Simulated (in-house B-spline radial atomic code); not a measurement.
# U⁷⁵⁺: excited configurations

Aim: the energies of several excited configurations of U⁷⁵⁺ above a reference configuration, each from its own self-consistent run.

Method: Dirac-Hartree-Fock, average of configuration, Fermi nucleus, basis-set limit. Code: in-house B-spline radial atomic code version 1.

## 1. The system

| Item | Value |
| --- | --- |
| element | uranium (Z = 92) |
| charge | +75 |
| electrons | 17 |
| configuration | [Ne] 3s2 3p5 |
| Hamiltonian | Dirac-Coulomb |
| nucleus | Fermi, rms radius 5.857 fm |

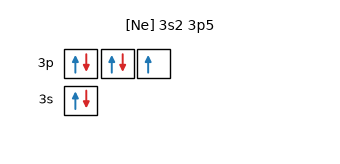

The shells outside the core, filled by Hund's rule for the drawing.

The boxes draw the filling by Hund's rule, which heavy ions in jj coupling don't follow; these runs average over all states of the configuration.

Settings, as recorded:

```ini
Z = 92
electrons = 17.0
configuration = [Ne] 3s2 3p5
hamiltonian = dirac
method = hf
spin_polarised = False
nucleus = fermi
rms_radius = 5.8571
mass_number = 238
atomic_mass = 238.050786936
speed_of_light = 137.035999084
```

The reference is known from an earlier run: -20999.799471 hartree in all. Up to eight levels, counted from the top:

```csv
orbital,occupation,energy (eV),<r> (bohr)
1s1/2,2,-123141.4,0.01365
2s1/2,2,-28392.6,0.05600
2p1/2,2,-27644.3,0.04539
2p3/2,4,-23742.1,0.05528
3s1/2,2,-11224.6,0.1386
3p1/2,1.66667,-10933.6,0.1293
3p3/2,3.33333,-9894.16,0.1443
```

## 2. Configuration [He] 2s2 2p5 3s2 3p5 4f1

The settings differ from step 1 so:

```diff
@@ -2,3 +2,3 @@
 electrons = 17.0
-configuration = [Ne] 3s2 3p5
+configuration = [He] 2s2 2p5 3s2 3p5 4f1
 hamiltonian = dirac
```

Results of the run (chosen fields of its result record, rounded):

```text
{
  "status": "converged",
  "iterations": 14,
  "energy [hartree]": {"total": -20265.2090725, "kinetic": 26032.3986553, "nuclear": -47793.4357019, "coulomb": 1695.11162271, "exact_exchange": -199.283648682},
  "breit [hartree]": {"gaunt": 31.57242, "retardation": -2.868462, "frequency_dependence": -0.8006142},
  "qed [hartree]": {"self_energy": 33.16182, "uehling": -8.378451, "wichmann_kroll": 0.4457721},
  "total_with_corrections [hartree]": -20212.0433647,
  "orbitals [hartree, bohr; first row names the columns]": [
    ["name", "occ", "eps", "<r>"],
    ["1s1/2", 2.0, -4543.0713, 0.013647],
    ["2s1/2", 2.0, -1053.1009, 0.0558],
    ["2p1/2", 1.6667, -974.34478, 0.042318],
    ["2p3/2", 3.3333, -830.79306, 0.051904],
    ["3s1/2", 2.0, -416.15046, 0.13775],
    ["3p1/2", 1.6667, -460.01635, 0.13117],
    ["3p3/2", 3.3333, -420.03472, 0.14629],
    ["4f5/2", 0.42857, -185.47239, 0.22615],
    ["4f7/2", 0.57143, -184.13466, 0.22894]
  ],
  "sum_r [bohr^k]": {"-1": 519.642, "1": 1.59192, "2": 0.2374874},
  "energy_minus_base [hartree]": 734.590398,
  "energy_minus_base_with_corrections [hartree]": 731.904527
}
```

Wall time 0.68 s (1 thread, shared host).

energy_minus_base is the energy less that of the reference run.

## 3. Configuration [Ne] 3s1 3p5 4d1

The settings differ from step 2 so:

```diff
@@ -2,3 +2,3 @@
 electrons = 17.0
-configuration = [He] 2s2 2p5 3s2 3p5 4f1
+configuration = [Ne] 3s1 3p5 4d1
 hamiltonian = dirac
```

Results of the run:

```text
{
  "status": "converged",
  "iterations": 7,
  "energy [hartree]": {"total": -20778.0041685, "kinetic": 26573.4695552, "nuclear": -48940.3436666, "coulomb": 1801.94237489, "exact_exchange": -213.072431973},
  "breit [hartree]": {"gaunt": 33.94793, "retardation": -3.157317, "frequency_dependence": -0.9426989},
  "qed [hartree]": {"self_energy": 32.92639, "uehling": -8.250063, "wichmann_kroll": 0.4397961},
  "total_with_corrections [hartree]": -20723.0077413,
  "orbitals [hartree, bohr; first row names the columns]": [
    ["name", "occ", "eps", "<r>"],
    ["1s1/2", 2.0, -4529.8503, 0.013653],
    ["2s1/2", 2.0, -1046.395, 0.056011],
    ["2p1/2", 2.0, -1019.3924, 0.045367],
    ["2p3/2", 4.0, -875.76035, 0.055244],
    ["3s1/2", 1.0, -414.73466, 0.13827],
    ["3p1/2", 1.6667, -403.50364, 0.12901],
    ["3p3/2", 3.3333, -365.07278, 0.144],
    ["4d3/2", 0.4, -192.62725, 0.25546],
    ["4d5/2", 0.6, -189.36108, 0.26089]
  ],
  "sum_r [bohr^k]": {"-1": 532.1057, "1": 1.543052, "2": 0.2395425},
  "energy_minus_base [hartree]": 221.795302,
  "energy_minus_base_with_corrections [hartree]": 220.940151
}
```

Run time: 0.46 s. Hardware: 1 thread, shared host.

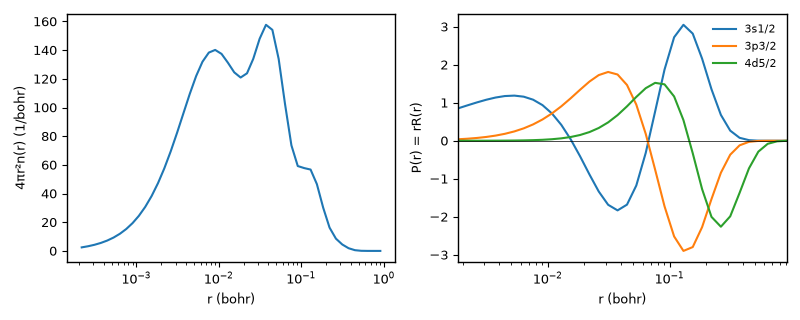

Radial density (left) and the radial functions of 3s1/2, 3p3/2, 4d5/2 (right).

On the record's full grid the radial density has clear maxima near r = 0.0090, 0.037 bohr.

X-ray form factor of the spherical density:

```csv
sinθ/λ (1/Å),f (electrons)
0,17.000
0.1,16.982
0.2,16.930
0.3,16.843
0.4,16.723
0.6,16.392
0.8,15.953
1,15.430
1.4,14.221
1.8,12.936
2.5,10.835
4,7.631
6,5.433
```

## 4. [He] 2s2 2p5 3s2 3p5 5s1

The settings differ from step 3 so:

```diff
@@ -2,3 +2,3 @@
 electrons = 17.0
-configuration = [Ne] 3s1 3p5 4d1
+configuration = [He] 2s2 2p5 3s2 3p5 5s1
 hamiltonian = dirac
```

Results of the run:

```text
{
  "status": "converged",
  "iterations": 14,
  "energy [hartree]": {"total": -20214.7157828, "kinetic": 26007.6230886, "nuclear": -47689.9478977, "coulomb": 1666.73685616, "exact_exchange": -199.12782982},
  "breit [hartree]": {"gaunt": 31.66067, "retardation": -2.880267, "frequency_dependence": -0.8000777},
  "qed [hartree]": {"self_energy": 33.27117, "uehling": -8.405705, "wichmann_kroll": 0.447141},
  "total_with_corrections [hartree]": -20161.3897854,
  "orbitals [hartree, bohr; first row names the columns]": [
    ["name", "occ", "eps", "<r>"],
    ["1s1/2", 2.0, -4544.6194, 0.013647],
    ["2s1/2", 2.0, -1054.959, 0.055801],
    ["2p1/2", 1.6667, -976.01108, 0.042315],
    ["2p3/2", 3.3333, -832.47309, 0.051896],
    ["3s1/2", 2.0, -417.96416, 0.13764],
    ["3p1/2", 1.6667, -461.91437, 0.13109],
    ["3p3/2", 3.3333, -421.90757, 0.14617],
    ["5s1/2", 1.0, -134.21042, 0.42403]
  ],
  "sum_r [bohr^k]": {"-1": 518.5176, "1": 1.787416, "2": 0.3812156},
  "energy_minus_base [hartree]": 785.083688,
  "energy_minus_base_with_corrections [hartree]": 782.558107
}
```

Wall time 0.51 s (1 thread, shared host).

## 5. Configuration [Ne] 3s2 3p4 7g1

The settings differ from step 4 so:

```diff
@@ -2,3 +2,3 @@
 electrons = 17.0
-configuration = [He] 2s2 2p5 3s2 3p5 5s1
+configuration = [Ne] 3s2 3p4 7g1
 hamiltonian = dirac
```

Results of the run:

```text
{
  "status": "converged",
  "iterations": 7,
  "energy [hartree]": {"total": -20682.8591218, "kinetic": 26550.6420758, "nuclear": -48771.3735114, "coulomb": 1753.0958039, "exact_exchange": -215.223490146},
  "breit [hartree]": {"gaunt": 33.68475, "retardation": -3.085991, "frequency_dependence": -0.903165},
  "qed [hartree]": {"self_energy": 33.41562, "uehling": -8.38721, "wichmann_kroll": 0.4465535},
  "total_with_corrections [hartree]": -20627.6555671,
  "orbitals [hartree, bohr; first row names the columns]": [
    ["name", "occ", "eps", "<r>"],
    ["1s1/2", 2.0, -4533.4844, 0.013653],
    ["2s1/2", 2.0, -1049.9919, 0.055951],
    ["2p1/2", 2.0, -1022.7291, 0.045355],
    ["2p3/2", 4.0, -879.03657, 0.055225],
    ["3s1/2", 2.0, -416.66433, 0.1382],
    ["3p1/2", 1.3333, -406.57709, 0.12886],
    ["3p3/2", 2.6667, -368.11569, 0.14374],
    ["7g7/2", 0.44444, -59.431663, 0.82582],
    ["7g9/2", 0.55556, -59.296129, 0.82822]
  ],
  "sum_r [bohr^k]": {"-1": 530.2717, "1": 2.109481, "2": 0.9361508},
  "energy_minus_base [hartree]": 316.940349,
  "energy_minus_base_with_corrections [hartree]": 316.292325
}
```

Run time: 0.41 s. Hardware: 1 thread, shared host.

## 6. Run with [Ne] 3s2 3p4 5s1

The settings differ from step 5 so:

```diff
@@ -2,3 +2,3 @@
 electrons = 17.0
-configuration = [Ne] 3s2 3p4 7g1
+configuration = [Ne] 3s2 3p4 5s1
 hamiltonian = dirac
```

Results of the run:

```text
{
  "status": "converged",
  "iterations": 7,
  "energy [hartree]": {"total": -20757.4031143, "kinetic": 26651.806676, "nuclear": -48969.7667964, "coulomb": 1776.32136619, "exact_exchange": -215.764360073},
  "breit [hartree]": {"gaunt": 33.79318, "retardation": -3.102229, "frequency_dependence": -0.9014106},
  "qed [hartree]": {"self_energy": 33.52083, "uehling": -8.413554, "wichmann_kroll": 0.4478748},
  "total_with_corrections [hartree]": -20702.0252891,
  "orbitals [hartree, bohr; first row names the columns]": [
    ["name", "occ", "eps", "<r>"],
    ["1s1/2", 2.0, -4531.7322, 0.013653],
    ["2s1/2", 2.0, -1048.5355, 0.055955],
    ["2p1/2", 2.0, -1021.1863, 0.045362],
    ["2p3/2", 4.0, -877.54538, 0.055234],
    ["3s1/2", 2.0, -415.48719, 0.13822],
    ["3p1/2", 1.3333, -405.33635, 0.12891],
    ["3p3/2", 2.6667, -366.91231, 0.1438],
    ["5s1/2", 1.0, -133.90098, 0.42495]
  ],
  "sum_r [bohr^k]": {"-1": 532.4287, "1": 1.70763, "2": 0.3646701},
  "energy_minus_base [hartree]": 242.396356,
  "energy_minus_base_with_corrections [hartree]": 241.922603
}
```

Wall time 0.27 s (1 thread, shared host).

## 7. Energies above the reference

| net move | configuration | energy above the reference (eV) | with Breit, QED, recoil (eV) | largest <r> (bohr) |
| --- | --- | --- | --- | --- |
| 3s → 4d | [Ne] 3s1 3p5 4d1 | 6035.36 | 6012.09 | 0.261 |
| 3p → 5s | [Ne] 3s2 3p4 5s1 | 6595.94 | 6583.05 | 0.425 |
| 3p → 7g | [Ne] 3s2 3p4 7g1 | 8624.39 | 8606.75 | 0.828 |
| 2p → 4f | [He] 2s2 2p5 3s2 3p5 4f1 | 19989.2 | 19916.1 | 0.229 |
| 2p → 5s | [He] 2s2 2p5 3s2 3p5 5s1 | 21363.2 | 21294.5 | 0.424 |

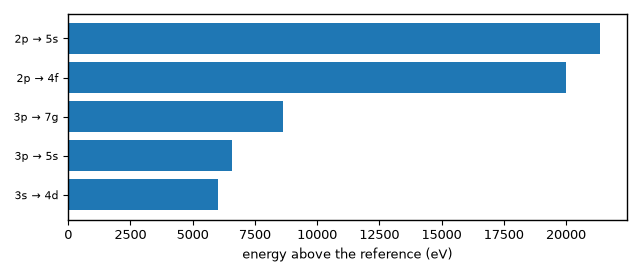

The configurations in order of energy, labelled by the net move of electrons.

Quantum defects of the promoted electron, δ = n − ζ/√(−2ε) with ζ = 76 and ε its orbital energy in hartree:

| promotion | δ |
| --- | --- |
| 3s → 4d | 0.108 |
| 3p → 5s | 0.356 |
| 3p → 7g | 0.025 |
| 2p → 4f | 0.046 |
| 2p → 5s | 0.361 |

What this shows: The energies run from 6035.36 eV (3s → 4d) to 21363.2 eV (2p → 5s). 2 of them lie more than 2 % above the ionisation threshold that Koopmans' theorem gives (9894.16 eV), where such states can decay by emitting an electron. Of those tabulated, the defect is largest for 5s (0.36) and least for 7g (0.02). Two partly filled shells share a symmetry and can mix in the average, which may lower the energy, for: 2p → 4f; 2p → 5s. These are averages over configurations, without correlation, not spectroscopic levels.
